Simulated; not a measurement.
# ScAl3: energy landscapes, part 2 of 2

This session takes ScAl3 and sets out to see how energy and stress answer to the strain pattern (0, 0, 0, 0, 1, 0), map the energy as atom 2 (Al) is pushed off its site and measure how stiffly atom 2 (Al) is held.

DFT PBEsol, scalar-relativistic, plane waves, PAW.

**11. At x = -0.100 Å**

File input.yaml:

```yaml
crystal:
  lattice:
    - [-1.9957388893, 1.9957388893, 4.3698183015]
    - [1.9957388893, -1.9957388893, 4.3698183015]
    - [1.9957388893, 1.9957388893, -4.3698183015]
  atoms:
    - { symbol: Sc, position: [0.0, 0.0, 0.0] }
    - { symbol: Al, position: [0.7750533776, 0.25, 0.5250533776] }
    - { symbol: Al, position: [0.25, 0.75, 0.5] }
    - { symbol: Al, position: [0.5, 0.5, 0.0] }
basis:
  ecutwfc: 420
kpoints:
  mp_grid: { grid: [16, 16, 16] }
hamiltonian:
  xc: pbesol
scf:
  occupations: { method: gaussian, width: 0.15 }
output:
  forces: true
  stress: true
  eigenvalues: true
```

Launch:

```
dft run input.yaml --threads 1 --pin off --max-ram 2560MiB --backend cpu --events-out ev --progress --plain --runs-dir out
```

The log of the run (excerpt; [...] marks lines left out):

```text
Warning: RAYON_NUM_THREADS=1 ignored (pool sized by the plan → 1); use --threads N
[...]
Pseudopotentials: kind: paw
Pseudopotential: Sc, paw, valence charge 11, recommended cutoff 420 eV (normal), Sc.paw
Pseudopotential: Al, paw, valence charge 3, recommended cutoff 420 eV (normal), Al.paw
Functional definition: PBEsol
[...]
Crystal: 4 atoms, lattice volume = 69.619 Å³
Basis set: ecut = 420 eV, 1363 PW (Γ), exchange–correlation on 72×72×72 points (8 copies of the dense FFT grid, shifted against one another)
Bands: 14, of which v1, the nominal top of the filled ones, is band 10 counted from 1 (9 counted from 0)
Symmetry: 2 space group operations
Space group: Cm (ITA 8), of the structure as read, at distance tolerance 4.1e-5 Å
k-points: 1098 of 4096 (time reversal used)
[...]
SCF iter   1: F=—  HF=-3686.510584 eV  |F-HF|=—  |Δ(HF+E_count)|=         —  Δρ=4.16e-3  dr2=1.73e-2  ethr=1.77e-3  ⟨swp⟩=5.4  Hψ=92272  notcnv=0
[...]
SCF iter   6: F=-3686.505318 eV  HF=-3686.505318 eV  |F-HF|=3.21e-9  |Δ(HF+E_count)|=   3.37e-8  Δρ=2.55e-6  dr2=4.66e-9  ethr=5.00e-10  ⟨swp⟩=5.1  Hψ=66295  notcnv=0
[...]
SCF converged after 6 iterations
Free energy (F): -3686.505318 eV
[...]
E sigma→0 (E₀):  -3686.493550 eV
Entropy (-TS):   -0.023537 eV (-5.884 meV/atom)
Fermi energy:    8.570804 eV
[...]
--- Forces (eV/Å), atoms counted from 1 ---
  atom   1  Sc    -0.00000000     0.19655523    -0.02100290
  atom   2  Al     0.00000000    -0.50804218     0.00960863
  atom   3  Al    -0.00000000     0.23536151    -0.00728628
  atom   4  Al    -0.00000000     0.07612244     0.01868087
[...]
--- Stress (GPa, compression-positive) ---
        0.143846       0.000000       0.000000
        0.000000       0.183130      -0.202762
        0.000000      -0.202762       0.166820
  P = ⅓ Tr σ = 0.1646 GPa (1.646 kbar)
--- Band table (eV; the first three rows and the last of 1098) ---
  k-point 0: bands = ["-39.9713", "-18.7719", "-18.7525", "-18.7523", "-0.9422", "6.0440", "6.3300", "7.5371", "7.5607", "7.6475", "10.1601", "10.2092", "10.2157", "10.3373"]
[...]
```

Wall time 1.9 min (1 thread of Intel Xeon Platinum 8259CL at 2.50GHz (Skylake/Cascade Lake), shared host); peak memory 1.4 GiB.

**12. All points together**

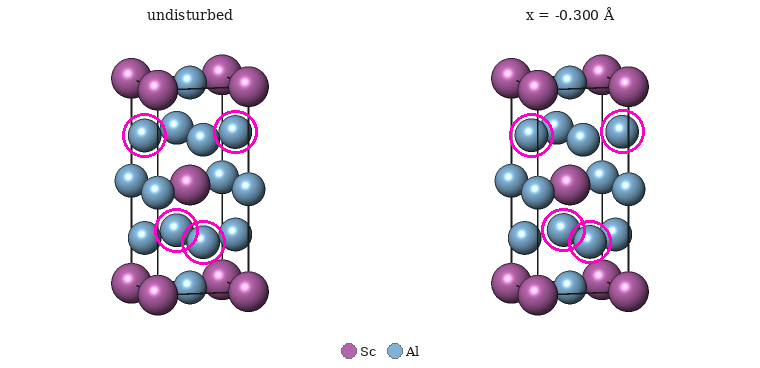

The undisturbed cell and the costliest point of the scan, at one scale, with neighbouring cells. Atom 2 and its images are ringed.

All points in order; energies are free energies above the reference cell:

| x (Å) | ΔE (meV/cell) | force on the moved atoms (eV/Å) | pressure (GPa) |
| --- | --- | --- | --- |
| -0.300 | 231.4 | 1.568 | 1.6 |
| -0.100 | 25.4 | 0.508 | 0.2 |
| 0.000 | 0.0 | 0.000 | 0.0 |
| 0.200 | 101.9 | -1.026 | 0.7 |

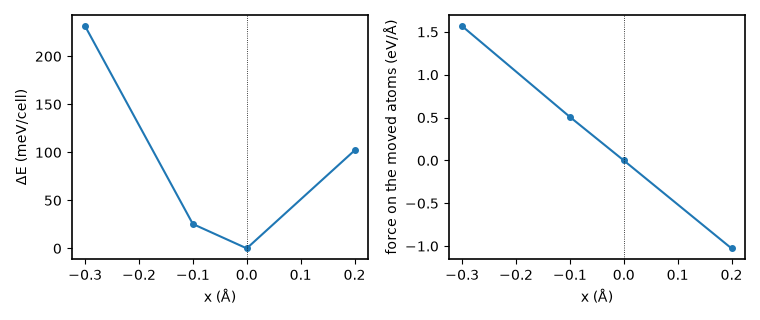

ΔE and force on the moved atoms along the scan.

**13. The scan: a one-atom displacement scan**

Atom 2 (Al) is moved by x along the Cartesian unit vector (0.000, 0.000, 1.000); the cell and all other atoms stay fixed. Forces below are components along that vector, summed over the moved atoms. In a periodic cell its images move with it.

**14. x = -0.450 Å**

Edit input.yaml of step 11 so:

```diff
@@ -7,3 +7,3 @@
     - { symbol: Sc, position: [0.0, 0.0, 0.0] }
-    - { symbol: Al, position: [0.7750533776, 0.25, 0.5250533776] }
+    - { symbol: Al, position: [0.6985104449, 0.1985104449, 0.5] }
     - { symbol: Al, position: [0.25, 0.75, 0.5] }
```

Launch:

```
dft run input.yaml --threads 1 --pin off --max-ram 2560MiB --backend cpu --events-out ev --progress --plain --runs-dir out
```

The log of the run (excerpt; [...] marks lines left out):

```text
Warning: RAYON_NUM_THREADS=1 ignored (pool sized by the plan → 1); use --threads N
[...]
Pseudopotentials: kind: paw
Pseudopotential: Sc, paw, valence charge 11, recommended cutoff 420 eV (normal), Sc.paw
Pseudopotential: Al, paw, valence charge 3, recommended cutoff 420 eV (normal), Al.paw
Functional definition: PBEsol
[...]
Crystal: 4 atoms, lattice volume = 69.619 Å³
Basis set: ecut = 420 eV, 1363 PW (Γ), exchange–correlation on 72×72×72 points (8 copies of the dense FFT grid, shifted against one another)
Bands: 14, of which v1, the nominal top of the filled ones, is band 10 counted from 1 (9 counted from 0)
Symmetry: 4 space group operations
Space group: Imm2 (ITA 44), of the structure as read, at distance tolerance 4.1e-5 Å
k-points: 621 of 4096 (time reversal used)
[...]
SCF iter   1: F=—  HF=-3685.946604 eV  |F-HF|=—  |Δ(HF+E_count)|=         —  Δρ=4.19e-3  dr2=1.68e-2  ethr=1.77e-3  ⟨swp⟩=5.5  Hψ=52216  notcnv=0
[...]
SCF iter   6: F=-3685.942151 eV  HF=-3685.942151 eV  |F-HF|=6.08e-9  |Δ(HF+E_count)|=   4.78e-8  Δρ=4.54e-6  dr2=1.08e-8  ethr=5.00e-10  ⟨swp⟩=5.1  Hψ=38318  notcnv=0
[...]
SCF converged after 6 iterations
Free energy (F): -3685.942151 eV
[...]
E sigma→0 (E₀):  -3685.928937 eV
Entropy (-TS):   -0.026428 eV (-6.607 meV/atom)
Fermi energy:    8.575848 eV
[...]
--- Forces (eV/Å), atoms counted from 1 ---
  atom   1  Sc    -0.00000000     0.00000000    -1.83596840
  atom   2  Al     0.00000000     0.00000000     2.74040894
  atom   3  Al    -0.00000000     0.00000000    -0.23497211
  atom   4  Al    -0.00000000     0.00000000    -0.66946056
[...]
--- Stress (GPa, compression-positive) ---
        1.040488      -0.000000       0.000000
       -0.000000       4.308239      -0.000000
        0.000000      -0.000000       4.722655
  P = ⅓ Tr σ = 3.3571 GPa (33.571 kbar)
--- Band table (eV; the first three rows and the last of 621) ---
  k-point 0: bands = ["-39.9343", "-18.7552", "-18.7516", "-18.7127", "-0.9837", "5.8052", "6.4435", "7.3896", "7.5089", "7.5555", "9.8255", "10.2441", "10.3667", "10.3712"]
[...]
```

Wall time 65 s (1 thread of Intel Xeon Platinum 8259CL at 2.50GHz (Skylake/Cascade Lake), shared host); peak memory 0.97 GiB.

**15. At x = 0.338 Å**

Edit input.yaml of step 14 so:

```diff
@@ -7,3 +7,3 @@
     - { symbol: Sc, position: [0.0, 0.0, 0.0] }
-    - { symbol: Al, position: [0.6985104449, 0.1985104449, 0.5] }
+    - { symbol: Al, position: [0.7886171663, 0.2886171663, 0.5] }
     - { symbol: Al, position: [0.25, 0.75, 0.5] }
```

Launch:

```
dft run input.yaml --threads 1 --pin off --max-ram 2560MiB --backend cpu --events-out ev --progress --plain --runs-dir out
```

The log of the run (excerpt; [...] marks lines left out):

```text
Warning: RAYON_NUM_THREADS=1 ignored (pool sized by the plan → 1); use --threads N
[...]
Pseudopotentials: kind: paw
Pseudopotential: Sc, paw, valence charge 11, recommended cutoff 420 eV (normal), Sc.paw
Pseudopotential: Al, paw, valence charge 3, recommended cutoff 420 eV (normal), Al.paw
Functional definition: PBEsol
[...]
Crystal: 4 atoms, lattice volume = 69.619 Å³
Basis set: ecut = 420 eV, 1363 PW (Γ), exchange–correlation on 72×72×72 points (8 copies of the dense FFT grid, shifted against one another)
Bands: 14, of which v1, the nominal top of the filled ones, is band 10 counted from 1 (9 counted from 0)
Symmetry: 4 space group operations
Space group: Imm2 (ITA 44), of the structure as read, at distance tolerance 4.1e-5 Å
k-points: 621 of 4096 (time reversal used)
[...]
SCF iter   1: F=—  HF=-3686.211538 eV  |F-HF|=—  |Δ(HF+E_count)|=         —  Δρ=4.15e-3  dr2=1.68e-2  ethr=1.77e-3  ⟨swp⟩=5.4  Hψ=52072  notcnv=0
[...]
SCF iter   6: F=-3686.206798 eV  HF=-3686.206798 eV  |F-HF|=5.42e-9  |Δ(HF+E_count)|=   4.54e-8  Δρ=4.04e-6  dr2=8.07e-9  ethr=5.00e-10  ⟨swp⟩=5.1  Hψ=37732  notcnv=0
[...]
SCF converged after 6 iterations
Free energy (F): -3686.206798 eV
[...]
E sigma→0 (E₀):  -3686.194159 eV
Entropy (-TS):   -0.025277 eV (-6.319 meV/atom)
Fermi energy:    8.574959 eV
[...]
--- Forces (eV/Å), atoms counted from 1 ---
  atom   1  Sc     0.00000000     0.00000000     1.34447273
  atom   2  Al    -0.00000000     0.00000000    -1.97580169
  atom   3  Al     0.00000000     0.00000000     0.17168229
  atom   4  Al     0.00000000     0.00000000     0.45964167
[...]
--- Stress (GPa, compression-positive) ---
        2.589955      -0.000000       0.000000
       -0.000000       0.226413      -0.000000
        0.000000      -0.000000       2.823746
  P = ⅓ Tr σ = 1.8800 GPa (18.800 kbar)
--- Band table (eV; the first three rows and the last of 621) ---
  k-point 0: bands = ["-39.9496", "-18.7596", "-18.7542", "-18.7277", "-0.9642", "5.8984", "6.4143", "7.4365", "7.5596", "7.5707", "9.9402", "10.2858", "10.2859", "10.3538"]
[...]
```

Wall time 65 s (1 thread of Intel Xeon Platinum 8259CL at 2.50GHz (Skylake/Cascade Lake), shared host); peak memory 0.97 GiB.

**16. Point x = -0.225 Å**

Edit input.yaml of step 15 so:

```diff
@@ -7,3 +7,3 @@
     - { symbol: Sc, position: [0.0, 0.0, 0.0] }
-    - { symbol: Al, position: [0.7886171663, 0.2886171663, 0.5] }
+    - { symbol: Al, position: [0.7242552225, 0.2242552225, 0.5] }
     - { symbol: Al, position: [0.25, 0.75, 0.5] }
```

Launch:

```
dft run input.yaml --threads 1 --pin off --max-ram 2560MiB --backend cpu --events-out ev --progress --plain --runs-dir out
```

The log of the run (excerpt; [...] marks lines left out):

```text
Warning: RAYON_NUM_THREADS=1 ignored (pool sized by the plan → 1); use --threads N
[...]
Pseudopotentials: kind: paw
Pseudopotential: Sc, paw, valence charge 11, recommended cutoff 420 eV (normal), Sc.paw
Pseudopotential: Al, paw, valence charge 3, recommended cutoff 420 eV (normal), Al.paw
Functional definition: PBEsol
[...]
Crystal: 4 atoms, lattice volume = 69.619 Å³
Basis set: ecut = 420 eV, 1363 PW (Γ), exchange–correlation on 72×72×72 points (8 copies of the dense FFT grid, shifted against one another)
Bands: 14, of which v1, the nominal top of the filled ones, is band 10 counted from 1 (9 counted from 0)
Symmetry: 4 space group operations
Space group: Imm2 (ITA 44), of the structure as read, at distance tolerance 4.1e-5 Å
k-points: 621 of 4096 (time reversal used)
[...]
SCF iter   1: F=—  HF=-3686.394181 eV  |F-HF|=—  |Δ(HF+E_count)|=         —  Δρ=4.16e-3  dr2=1.72e-2  ethr=1.77e-3  ⟨swp⟩=5.4  Hψ=52109  notcnv=0
[...]
SCF iter   6: F=-3686.389131 eV  HF=-3686.389131 eV  |F-HF|=4.88e-9  |Δ(HF+E_count)|=   4.34e-8  Δρ=3.49e-6  dr2=6.80e-9  ethr=5.00e-10  ⟨swp⟩=5.1  Hψ=38034  notcnv=0
[...]
SCF converged after 6 iterations
Free energy (F): -3686.389131 eV
[...]
E sigma→0 (E₀):  -3686.376998 eV
Entropy (-TS):   -0.024266 eV (-6.066 meV/atom)
Fermi energy:    8.573974 eV
[...]
--- Forces (eV/Å), atoms counted from 1 ---
  atom   1  Sc    -0.00000000     0.00000000    -0.87864414
  atom   2  Al     0.00000000     0.00000000     1.27553470
  atom   3  Al    -0.00000000     0.00000000    -0.11231650
  atom   4  Al    -0.00000000     0.00000000    -0.28457142
[...]
--- Stress (GPa, compression-positive) ---
       -0.179361      -0.000000       0.000000
       -0.000000       1.345426      -0.000000
        0.000000      -0.000000       1.317496
  P = ⅓ Tr σ = 0.8279 GPa (8.279 kbar)
--- Band table (eV; the first three rows and the last of 621) ---
  k-point 0: bands = ["-39.9614", "-18.7658", "-18.7546", "-18.7394", "-0.9500", "5.9760", "6.3803", "7.4799", "7.5739", "7.6037", "10.0438", "10.2223", "10.3144", "10.3213"]
[...]
```

Run time: 63 s. Hardware: 1 thread of Intel Xeon Platinum 8259CL at 2.50GHz (Skylake/Cascade Lake), shared host; peak memory 0.98 GiB.

**17. Results of the scan**

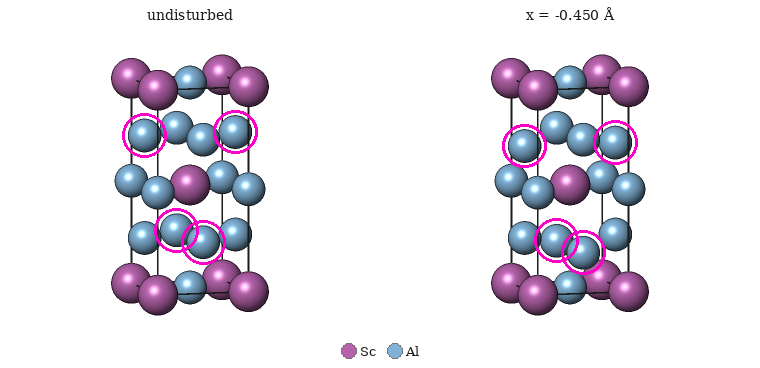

The undisturbed cell and the costliest point of the scan, at one scale, with neighbouring cells. Atom 2 and its images are ringed.

Collected from the runs (energy zero: the undisturbed cell):

| x (Å) | ΔE (meV/cell) | force on the moved atoms (eV/Å) | pressure (GPa) |
| --- | --- | --- | --- |
| -0.450 | 588.5 | 2.740 | 3.4 |
| -0.225 | 141.6 | 1.276 | 0.8 |
| 0.000 | 0.0 | 0.000 | 0.0 |
| 0.338 | 323.9 | -1.976 | 1.9 |

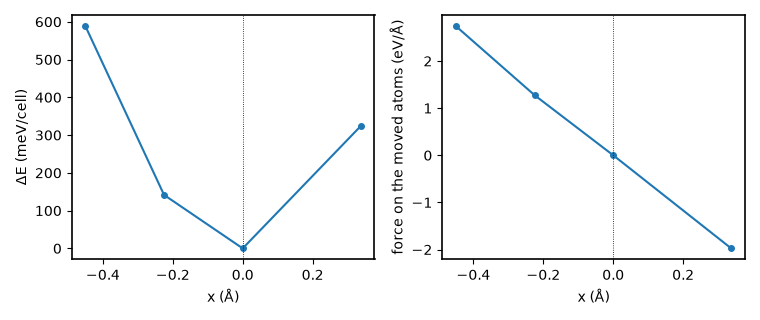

ΔE and force on the moved atoms along the scan.

**18. Outcome**

The summary covers parts 1 to 2.

```
                                                                                                 quantity       value
slope of the stress at ε = 0, from the points at -0.0500, 0 and 0.0750 (energy and stress against strain)      70 GPa
  force constant along x, from the points at -0.100, 0 and 0.200 Å (moving one atom along a line, step 8)  5.10 eV/Å²
   force constant along x, from the points at -0.225, 0 and 0.338 Å (one-atom displacement scan, step 13)  5.74 eV/Å²
```

**Reading.** Energy and stress against strain: the slope of the stress at zero strain, 70 GPa, estimates C55 with clamped ions in this Cartesian frame; letting the atoms relax could not make it stiffer. The step is wide, so higher orders mix in. No sampled point lies below the undisturbed cell. Moving one atom along a line, step 8: near the site the force constant is 5.10 eV/Å²; for the mass of Al against a rigid frame that is a vibration of about 227 cm⁻¹. The step of 0.20 Å is wide, so anharmonic terms mix in. The undisturbed cell stays the lowest of the sampled points. One-atom displacement scan, step 13: the restoring force grows by 5.74 eV/Å per Å near the site; for the mass of Al against a rigid frame that is a vibration of about 241 cm⁻¹. The step of 0.34 Å is wide, so anharmonic terms mix in.
